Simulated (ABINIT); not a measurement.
# A GW chain in ABINIT: CsBr (Fm-3m), part 2 of 3

How does a plane-wave GW calculation on CsBr (Fm-3m) run from the first input to the gap?

ABINIT 10.8.3; LDA and many-body steps on it, plane waves. Known limits of the many-body steps: not at the basis limit; no spin-orbit coupling; coarse k mesh.

So far. Step 2 (Ground state): The gap is direct, at Γ.

## Step 3: Bands along the symmetry lines

Level of this step: DFT, LDA, plane waves, norm-conserving pseudopotentials (ABINIT).

Levels along a band path, at the cheap level, show where the edges lie and whether the meshes to come will hold them.

The input, run.abi:

```
acell 3*1.0 Angstrom
rprim 
  -0.000000000000 3.661035059300 3.661035059300
  3.661035059300 -0.000000000000 3.661035059300
  3.661035059300 3.661035059300 -0.000000000000
ntypat 2
znucl 55 35
natom 2
typat 1 2
xred 
  0.000000000000 0.000000000000 0.000000000000
  0.500000000000 0.500000000000 0.500000000000
pp_dirpath "pseudos"
pseudos "Cs.upf, Br.upf"
ecut 18
iscf -2
irdden 1
kptopt 0
nkpt 50
kpt 
  0.00000000 0.00000000 0.00000000
  0.06250000 0.00000000 0.06250000
  0.12500000 0.00000000 0.12500000
  0.18750000 0.00000000 0.18750000
  0.25000000 0.00000000 0.25000000
  0.31250000 0.00000000 0.31250000
  0.37500000 0.00000000 0.37500000
  0.43750000 0.00000000 0.43750000
  0.50000000 0.00000000 0.50000000
  0.51562500 0.03125000 0.51562500
  0.53125000 0.06250000 0.53125000
  0.54687500 0.09375000 0.54687500
  0.56250000 0.12500000 0.56250000
  0.57812500 0.15625000 0.57812500
  0.59375000 0.18750000 0.59375000
  0.60937500 0.21875000 0.60937500
  0.62500000 0.25000000 0.62500000
  0.37500000 0.37500000 0.75000000
  0.32812500 0.32812500 0.65625000
  0.28125000 0.28125000 0.56250000
  0.23437500 0.23437500 0.46875000
  0.18750000 0.18750000 0.37500000
  0.14062500 0.14062500 0.28125000
  0.09375000 0.09375000 0.18750000
  0.04687500 0.04687500 0.09375000
  0.00000000 0.00000000 0.00000000
  0.06250000 0.06250000 0.06250000
  0.12500000 0.12500000 0.12500000
  0.18750000 0.18750000 0.18750000
  0.25000000 0.25000000 0.25000000
  0.31250000 0.31250000 0.31250000
  0.37500000 0.37500000 0.37500000
  0.43750000 0.43750000 0.43750000
  0.50000000 0.50000000 0.50000000
  0.50000000 0.46875000 0.53125000
  0.50000000 0.43750000 0.56250000
  0.50000000 0.40625000 0.59375000
  0.50000000 0.37500000 0.62500000
  0.50000000 0.34375000 0.65625000
  0.50000000 0.31250000 0.68750000
  0.50000000 0.28125000 0.71875000
  0.50000000 0.25000000 0.75000000
  0.50000000 0.21875000 0.71875000
  0.50000000 0.18750000 0.68750000
  0.50000000 0.15625000 0.65625000
  0.50000000 0.12500000 0.62500000
  0.50000000 0.09375000 0.59375000
  0.50000000 0.06250000 0.56250000
  0.50000000 0.03125000 0.53125000
  0.50000000 0.00000000 0.50000000
istwfk *1
nband 15
nbdbuf 2
tolwfr 1e-08
nstep 40
prtwf 0
prtvol 0
indata_prefix "in"
outdata_prefix "out"
tmpdata_prefix "tmp"
```

The run is started by

```sh
OMP_NUM_THREADS=1 mpirun -n 4 abinit run.abi > log
```

Numbers of over 12 decimals in the logs are rounded to 6 here.

The program printed:

```text
.Version 10.8.3 of ABINIT. v10.8.2 released Aug 2026.

 Symmetries : space group Fm -3 m (#225); Bravais cF (face-center cubic)
[... echo of the input left out ...]
== DATASET  1 ==================================================================
-   mpi_nproc: 4, omp_nthreads: 1 (-1 if OMP is not activated)

--- !DatasetInfo
iteration_state: {dtset: 1, }
dimensions: {natom: 2, nkpt: 50, mband: 15, nsppol: 1, nspinor: 1, nspden: 1, mpw: 2450, }
cutoff_energies: {ecut:  18.0, pawecutdg:  -1.0, }
electrons: {nelect:   1.60000000E+01, charge:   0.00000000E+00, occopt:   1.00000000E+00, tsmear:   1.00000000E-02, }

 Real(R)+Recip(G) space primitive vectors, cartesian coordinates (Bohr,Bohr^-1):
 R(1)=  0.0000000  6.9183536  6.9183536  G(1)= -0.0722715  0.0722715  0.0722715
 R(2)=  6.9183536  0.0000000  6.9183536  G(2)=  0.0722715 -0.0722715  0.0722715
 R(3)=  6.9183536  6.9183536  0.0000000  G(3)=  0.0722715  0.0722715 -0.0722715
 Unit cell volume ucvol=  6.6227485E+02 bohr^3
 Angles (23,13,12)=  6.00000000E+01  6.00000000E+01  6.00000000E+01 degrees

 getcut: wavevector=  0.0000  0.0000  0.0000  ngfft=  40  40  40
         ecut(hartree)=     18.000   => boxcut(ratio)=   2.14063

--- Pseudopotential description ------------------------------------------------
- Cs Generated using ONCVPSP code by D. R. Hamann
- 55.00000   9.00000  201201                  znucl, zion, pspdat
12 -1012 3 -1 2328                            pspcod,pspxc,lmax,lloc,mmax
     nproj     2     2     2     2
  pspatm : epsatm=   21.68725381
         --- l  ekb(1:nproj) -->
             0    6.247599    0.778427
             1    6.343167    0.797067
             2    3.778962    0.917083
[...]
pspatm: atomic psp has been read  and splines computed

- Br Generated using ONCVPSP code by D. R. Hamann
- 35.00000   7.00000  180309                  znucl, zion, pspdat
12 -1012 2 -1 1084                            pspcod,pspxc,lmax,lloc,mmax
     nproj     2     2     2     0
  pspatm : epsatm=   10.24179696
         --- l  ekb(1:nproj) -->
[...]
pspatm: atomic psp has been read  and splines computed

--------------------------------------------------------------------------------

================================================================================
 prteigrs : about to open file out_EIG
 Non-SCF case, kpt    1 (  0.00000  0.00000  0.00000), residuals and eigenvalues=
  5.44E-09  6.12E-09  5.26E-09  7.04E-09  6.57E-09  4.01E-09  5.44E-09  6.70E-09
  7.56E-09  9.85E-09  6.13E-09  6.33E-09  4.57E-09  1.59E-08  9.42E-09
 -7.2975E-01 -4.6150E-01 -2.4050E-01 -2.4050E-01 -2.4050E-01 -1.6920E-02
 -1.6920E-02 -1.6920E-02  1.2785E-01  2.1363E-01  2.1363E-01  2.1363E-01
[...]
Non-SCF case, kpt    2 (  0.06250  0.00000  0.06250), residuals and eigenvalues=
  9.11E-09  5.63E-09  7.78E-09  9.36E-09  7.49E-09  6.42E-09  4.56E-09  7.97E-09
[...]
9.29E-09  6.40E-09  4.80E-09  8.98E-09  2.72E-09  3.69E-09  7.51E-09  7.94E-09
  9.43E-09  4.55E-09  4.30E-09  9.46E-09  5.12E-09  5.75E-09  1.38E-07
[...]
Non-SCF case, kpt   49 (  0.50000  0.03125  0.53125), residuals and eigenvalues=
[...]
Non-SCF case, kpt   50 (  0.50000  0.00000  0.50000), residuals and eigenvalues=
[...]
-7.2885E-01 -4.6123E-01 -2.5173E-01 -2.4496E-01 -2.4496E-01 -2.1674E-02
 -1.8074E-02 -1.8074E-02  1.6053E-01  2.1774E-01  2.7872E-01  2.8408E-01
[...]
--- !ResultsGS
iteration_state: {dtset: 1, }
comment   : Summary of ground state results
lattice_vectors:
- [ -0.0000000,   6.9183536,   6.9183536, ]
- [  6.9183536,  -0.0000000,   6.9183536, ]
- [  6.9183536,   6.9183536,  -0.0000000, ]
lattice_lengths: [   9.78403,    9.78403,    9.78403, ]
lattice_angles: [ 60.000,  60.000,  60.000, ] # degrees, (23, 13, 12)
lattice_volume:   6.6227485E+02
convergence: {deltae:  0.000E+00, res2:  0.000E+00, residm:  9.978E-09, diffor:  0.000E+00, }
etotal    :  -3.93504621E+01
entropy   :   0.00000000E+00
fermie    :  -1.69195381E-02
cartesian_stress_tensor: null
pressure_GPa: null
xred      :
- [  0.0000E+00,   0.0000E+00,   0.0000E+00, Cs]
- [  5.0000E-01,   5.0000E-01,   5.0000E-01, Br]
cartesian_forces: null
force_length_stats: {min: null, max: null, mean: null, }

 Integrated electronic density in atomic spheres:
 ------------------------------------------------
 Atom  Sphere_radius  Integrated_density
[...]
================================================================================

 ----iterations are completed or convergence reached----

 Mean square residual over all n,k,spin=   67.543E-10; max=  99.783E-10
 reduced coordinates (array xred) for    2 atoms
       0.000000000000      0.000000000000      0.000000000000
       0.500000000000      0.500000000000      0.500000000000

 cartesian coordinates (angstrom) at end:
    1      0.000000     0.000000     0.000000
    2      3.661035     3.661035     3.661035
 length scales=  1.889726125908  1.889726125908  1.889726125908 bohr
              =  1.000000000000  1.000000000000  1.000000000000 angstroms
 prteigrs : about to open file out_EIG
 Eigenvalues (hartree) for nkpt=  50  k points:
 kpt#   1, nband= 15, wtk=  1.00000, kpt=  0.0000  0.0000  0.0000 (reduced coord)
[...]
kpt#   2, nband= 15, wtk=  1.00000, kpt=  0.0625  0.0000  0.0625 (reduced coord)
[...]
kpt#   3, nband= 15, wtk=  1.00000, kpt=  0.1250  0.0000  0.1250 (reduced coord)
[...]
kpt#  49, nband= 15, wtk=  1.00000, kpt=  0.5000  0.0313  0.5313 (reduced coord)
  -0.72885   -0.46125   -0.25167   -0.24503   -0.24482   -0.02167   -0.01864   -0.01815
   0.16137    0.21886    0.27962    0.28138    0.29378    0.32624    0.32806
 kpt#  50, nband= 15, wtk=  1.00000, kpt=  0.5000  0.0000  0.5000 (reduced coord)
  -0.72885   -0.46123   -0.25173   -0.24496   -0.24496   -0.02167   -0.01807   -0.01807
   0.16053    0.21774    0.27872    0.28408    0.29445    0.32620    0.32620

== END DATASET(S) ==============================================================
================================================================================

 -outvars: echo values of variables after computation  --------
            nband          15
             nkpt          50
          spgroup         225
 [... the other variables as echoed above ...]

 Calculation completed.
```

The job ended after 11 s (4 MPI ranks of Arm Neoverse V2, shared host; peak memory 0.27 GiB; 44 s of CPU time).

This step gave:

```
gap                        : 3.939 eV
k of the valence top       : 0, 0, 0
k of the conduction bottom : 0, 0, 0
least direct gap           : 3.939 eV
```

The gap is 3.939 eV, as in the run before at this level.

The electronic bands at the labelled points (eV, zero at the top of the highest filled band; v1 is the highest filled band, c1 the lowest empty one):

```csv
point,v4,v3,v2,v1,c1,c2,c3,c4
Γ,-6.08,0.00,0.00,0.00,3.94,6.27,6.27,6.27
X,-6.21,-0.13,-0.03,-0.03,4.83,6.39,8.04,8.19
U,-6.16,-0.32,-0.19,-0.12,5.49,7.12,7.19,8.06
jump to K,-6.16,-0.32,-0.19,-0.12,5.49,7.12,7.19,8.06
Γ,-6.08,0.00,0.00,0.00,3.94,6.27,6.27,6.27
L,-6.09,-0.74,-0.35,-0.35,6.45,6.54,8.01,8.01
W,-6.10,-0.42,-0.11,-0.11,6.13,6.13,7.20,7.90
X,-6.21,-0.13,-0.03,-0.03,4.83,6.39,8.04,8.19
```

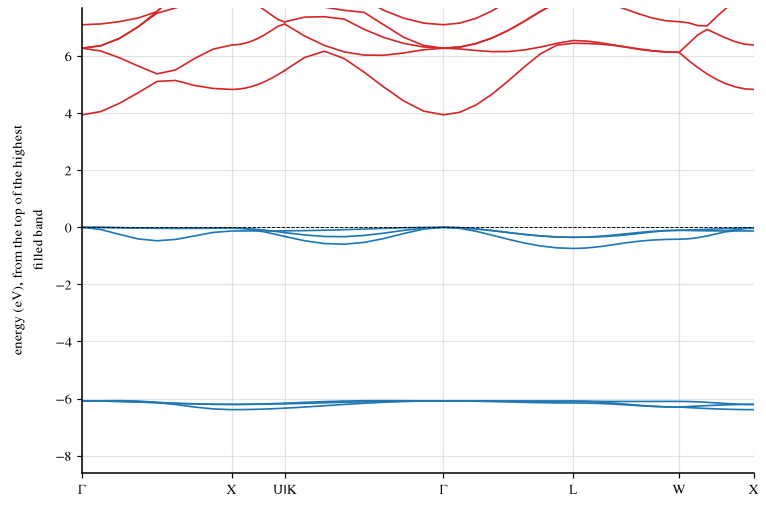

Electronic bands along the path; lines of filled and empty bands in two colours.

## Step 4: Empty states on the mesh, 2×2×2 mesh, 52 bands

The sums over transitions need many empty states on a uniform mesh; this step solves for them.

The input, run.abi:

```
acell 3*1.0 Angstrom
rprim 
  -0.000000000000 3.661035059300 3.661035059300
  3.661035059300 -0.000000000000 3.661035059300
  3.661035059300 3.661035059300 -0.000000000000
ntypat 2
znucl 55 35
natom 2
typat 1 2
xred 
  0.000000000000 0.000000000000 0.000000000000
  0.500000000000 0.500000000000 0.500000000000
pp_dirpath "pseudos"
pseudos "Cs.upf, Br.upf"
ecut 18
ngkpt 2 2 2
nshiftk 1
shiftk 0 0 0
kptopt 1
chksymbreak 0
iscf -2
irdden 1
istwfk *1
nband 52
nbdbuf 4
tolwfr 1e-09
nstep 60
prtvol 0
indata_prefix "in"
outdata_prefix "out"
tmpdata_prefix "tmp"
```

The program printed:

```text
.Version 10.8.3 of ABINIT. v10.8.2 released Aug 2026.

 Symmetries : space group Fm -3 m (#225); Bravais cF (face-center cubic)
[... echo of the input left out ...]
== DATASET  1 ==================================================================
-   mpi_nproc: 4, omp_nthreads: 1 (-1 if OMP is not activated)
-    --> not optimal distribution: autoparal keyword recommended in input file <--

--- !DatasetInfo
iteration_state: {dtset: 1, }
dimensions: {natom: 2, nkpt: 3, mband: 52, nsppol: 1, nspinor: 1, nspden: 1, mpw: 2450, }
cutoff_energies: {ecut:  18.0, pawecutdg:  -1.0, }
electrons: {nelect:   1.60000000E+01, charge:   0.00000000E+00, occopt:   1.00000000E+00, tsmear:   1.00000000E-02, }

 Real(R)+Recip(G) space primitive vectors, cartesian coordinates (Bohr,Bohr^-1):
 R(1)=  0.0000000  6.9183536  6.9183536  G(1)= -0.0722715  0.0722715  0.0722715
 R(2)=  6.9183536  0.0000000  6.9183536  G(2)=  0.0722715 -0.0722715  0.0722715
 R(3)=  6.9183536  6.9183536  0.0000000  G(3)=  0.0722715  0.0722715 -0.0722715
 Unit cell volume ucvol=  6.6227485E+02 bohr^3
 Angles (23,13,12)=  6.00000000E+01  6.00000000E+01  6.00000000E+01 degrees

 getcut: wavevector=  0.0000  0.0000  0.0000  ngfft=  40  40  40
         ecut(hartree)=     18.000   => boxcut(ratio)=   2.14063

--- Pseudopotential description ------------------------------------------------
- Cs Generated using ONCVPSP code by D. R. Hamann
- 55.00000   9.00000  201201                  znucl, zion, pspdat
12 -1012 3 -1 2328                            pspcod,pspxc,lmax,lloc,mmax
     nproj     2     2     2     2
  pspatm : epsatm=   21.68725381
         --- l  ekb(1:nproj) -->
             0    6.247599    0.778427
             1    6.343167    0.797067
             2    3.778962    0.917083
[...]
pspatm: atomic psp has been read  and splines computed

- Br Generated using ONCVPSP code by D. R. Hamann
- 35.00000   7.00000  180309                  znucl, zion, pspdat
12 -1012 2 -1 1084                            pspcod,pspxc,lmax,lloc,mmax
     nproj     2     2     2     0
  pspatm : epsatm=   10.24179696
         --- l  ekb(1:nproj) -->
[...]
pspatm: atomic psp has been read  and splines computed

--------------------------------------------------------------------------------

================================================================================
 prteigrs : about to open file out_EIG
 Non-SCF case, kpt    1 (  0.00000  0.00000  0.00000), residuals and eigenvalues=
  9.52E-10  8.39E-10  5.78E-10  7.51E-10  8.84E-10  2.39E-10  6.27E-10  8.48E-10
  2.20E-10  1.91E-10  6.81E-10  7.22E-10  1.74E-10  3.75E-10  1.97E-10  1.62E-10
  3.49E-10  5.18E-10  1.61E-10  2.73E-10  5.37E-10  1.73E-10  5.50E-10  7.14E-10
[...]
2.26E-08  6.41E-10  8.36E-10  1.01E-04
 -7.2975E-01 -4.6150E-01 -2.4050E-01 -2.4050E-01 -2.4050E-01 -1.6920E-02
 -1.6920E-02 -1.6920E-02  1.2785E-01  2.1363E-01  2.1363E-01  2.1363E-01
  2.4385E-01  2.4385E-01  3.2894E-01  5.2427E-01  5.2427E-01  5.2427E-01
[...]
8.3270E-01  8.3440E-01  8.3440E-01  8.3440E-01  8.7581E-01  8.7581E-01
  8.7581E-01  1.0443E+00  1.0443E+00  1.0443E+00  1.0580E+00  1.0580E+00
  1.0580E+00  1.0838E+00  1.0838E+00  1.0851E+00
 prteigrs : prtvol=0 or 1, do not print more k-points.

--- !ResultsGS
iteration_state: {dtset: 1, }
comment   : Summary of ground state results
lattice_vectors:
- [ -0.0000000,   6.9183536,   6.9183536, ]
- [  6.9183536,  -0.0000000,   6.9183536, ]
- [  6.9183536,   6.9183536,  -0.0000000, ]
lattice_lengths: [   9.78403,    9.78403,    9.78403, ]
lattice_angles: [ 60.000,  60.000,  60.000, ] # degrees, (23, 13, 12)
lattice_volume:   6.6227485E+02
convergence: {deltae:  0.000E+00, res2:  0.000E+00, residm:  9.759E-10, diffor:  0.000E+00, }
etotal    :  -3.93504621E+01
entropy   :   0.00000000E+00
fermie    :  -1.69195381E-02
cartesian_stress_tensor: null
pressure_GPa: null
xred      :
- [  0.0000E+00,   0.0000E+00,   0.0000E+00, Cs]
- [  5.0000E-01,   5.0000E-01,   5.0000E-01, Br]
cartesian_forces: null
force_length_stats: {min: null, max: null, mean: null, }

 Integrated electronic density in atomic spheres:
 ------------------------------------------------
 Atom  Sphere_radius  Integrated_density
[...]
================================================================================

 ----iterations are completed or convergence reached----

 Mean square residual over all n,k,spin=   51.497E-11; max=  97.588E-11
 reduced coordinates (array xred) for    2 atoms
       0.000000000000      0.000000000000      0.000000000000
       0.500000000000      0.500000000000      0.500000000000

 cartesian coordinates (angstrom) at end:
    1      0.000000     0.000000     0.000000
    2      3.661035     3.661035     3.661035
 length scales=  1.889726125908  1.889726125908  1.889726125908 bohr
              =  1.000000000000  1.000000000000  1.000000000000 angstroms
 prteigrs : about to open file out_EIG
 Eigenvalues (hartree) for nkpt=   3  k points:
 kpt#   1, nband= 52, wtk=  0.12500, kpt=  0.0000  0.0000  0.0000 (reduced coord)
[...]
0.73147    0.76029    0.76029    0.76029    0.83270    0.83440    0.83440    0.83440
   0.87581    0.87581    0.87581    1.04435    1.04435    1.04435    1.05801    1.05801
   1.05801    1.08383    1.08383    1.08509
 prteigrs : prtvol=0 or 1, do not print more k-points.

== END DATASET(S) ==============================================================
================================================================================

 -outvars: echo values of variables after computation  --------
            nband          52
             nkpt           3
          spgroup         225
 [... the other variables as echoed above ...]

 Calculation completed.
```

It took 5.4 s on 4 MPI ranks; peak memory 0.25 GiB; 21 s of CPU time.

This step gave:

- gap: 3.939 eV
- k of the valence top: 0, 0, 0
- k of the conduction bottom: 0, 0, 0
- least direct gap: 3.939 eV
- k points computed: 3
- lowest point of the top converged band, above the valence top: 27.25 eV

On this mesh the gap is 3.939 eV.

## Step 5: Screening, 2×2×2 mesh, 48 bands, screening to 87.1 eV

The RPA dielectric matrix is built and inverted for each q.

This step: RPA screening on LDA, plane waves, norm-conserving pseudopotentials.

run.abi: that of step 4 with these lines changed.

```diff
@@ -20,10 +20,11 @@
 chksymbreak 0
-iscf -2
-irdden 1
 istwfk *1
-nband 52
-nbdbuf 4
-tolwfr 1e-09
-nstep 60
-prtvol 0
+occopt 1
+irdwfk 1
+optdriver 3
+nband 48
+ecuteps 3.2
+inclvkb 2
+awtr 1
+symchi 1
 indata_prefix "in"
```

The program printed:

```text
.Version 10.8.3 of ABINIT. v10.8.2 released Aug 2026.

 Symmetries : space group Fm -3 m (#225); Bravais cF (face-center cubic)
[... echo of the input left out ...]
== DATASET  1 ==================================================================
-   mpi_nproc: 4, omp_nthreads: 1 (-1 if OMP is not activated)

--- !DatasetInfo
iteration_state: {dtset: 1, }
dimensions: {natom: 2, nkpt: 3, mband: 48, nsppol: 1, nspinor: 1, nspden: 1, mpw: 2450, }
cutoff_energies: {ecut:  18.0, pawecutdg:  -1.0, }
electrons: {nelect:   1.60000000E+01, charge:   0.00000000E+00, occopt:   1.00000000E+00, tsmear:   1.00000000E-02, }

 SCREENING: Calculation of the susceptibility and dielectric matrices

 Based on a program developped by R.W. Godby, V. Olevano, G. Onida, and L. Reining.
 Incorporated in ABINIT by V. Olevano, G.-M. Rignanese, and M. Torrent.
.Using double precision arithmetic ; gwpc =  8

[... cell and pseudopotentials left out ...]
--------------------------------------------------------------------------------

 ==== K-mesh for the wavefunctions ====
 Number of points in the irreducible wedge :     3
[... list of points left out ...]
 Together with 48 symmetry operations and time-reversal symmetry
 yields     8 points in the full Brillouin Zone.

 ==== Q-mesh for the screening function ====
 Number of points in the irreducible wedge :     3
[... list of points left out ...]
 Together with 48 symmetry operations and time-reversal symmetry
 yields     8 points in the full Brillouin Zone.

 setmesh: FFT mesh size selected  =    25x   25x   25
          total number of points  =        15625

 vcoul_init : cutoff-mode = AUXILIARY_FUNCTION
 q-points for optical limit:   1
     1)      0.000010    0.000020    0.000030

- screening: taking advantage of time-reversal symmetry
- Maximum band index for partially occupied states nbvw = 8
- Remaining bands to be divided among processors   nbcw = 40
- Number of bands treated by each node ~10

 Number of electrons calculated from density =   16.0000; Expected =   16.0000
 average of density, n =  0.024159
 r_s =    2.1459
 omega_plasma =   14.9933 [eV]

 calculating chi0 at frequencies [eV] :
  1    0.000000E+00    0.000000E+00
  2    0.000000E+00    1.499327E+01

--------------------------------------------------------------------------------
  q-point number  1        q = ( 0.000000, 0.000000, 0.000000) [r.l.u.]
--------------------------------------------------------------------------------
[... chi0 elements left out ...]
 For q-point:  0.000010 0.000020 0.000030
  dielectric constant =   2.7782
  dielectric constant without local fields =   3.3116

  Average fulfillment of the sum rule on Im[epsilon] for q-point    1 :     61.67  [%]
[... wings left out ...]
  q-point number  2        q = ( 0.500000, 0.000000, 0.000000) [r.l.u.]
--------------------------------------------------------------------------------
[... chi0 elements left out ...]
  Average fulfillment of the sum rule on Im[epsilon] for q-point    2 :     76.02  [%]

 [... 1 further q-points ...]
```

Wall time 2.5 s (4 MPI ranks); peak memory 0.1 GiB; 9.5 s of CPU time.

This step gave:

```
ε∞ with local fields, on this mesh, along the program's q direction : 2.778
the same without local fields                                       : 3.312
plasma frequency                                                    : 14.99 eV
plane waves in the screening matrix                                 : 169
```

Local fields lower ε∞ by 16 %. On a Γ-centred mesh this coarse the value itself is usually too large, while a short band sum pulls it down.

[end of part 2 of 3]

[Paths, hosts, dates, memory and timing lines, banners, echoed tables and standing remarks are left out of the program output.]

[Logs are printed without paths, hosts, clocks, repeated set-up lines and the standing remarks that a program may print on its own settings, such as how far it seeks lower states.]

[Runs of the session that timed out or met a known fault of the program may be left out.]

[Hosts, paths, dates, database ids (printed as entryN), source tags and the programs' standing remarks are cut or masked in the printed files.]

[G0W0 gaps are taken among the corrected bands and points alone; a level outside them can change the order at an edge.]

[Where the unnamed code stands beside ABINIT at settings called matched, ABINIT's density can come from a denser mesh and the files from another edition; pairs whose starting gaps differed by over 0.03 eV were left out, so agreement reads better than it is.]
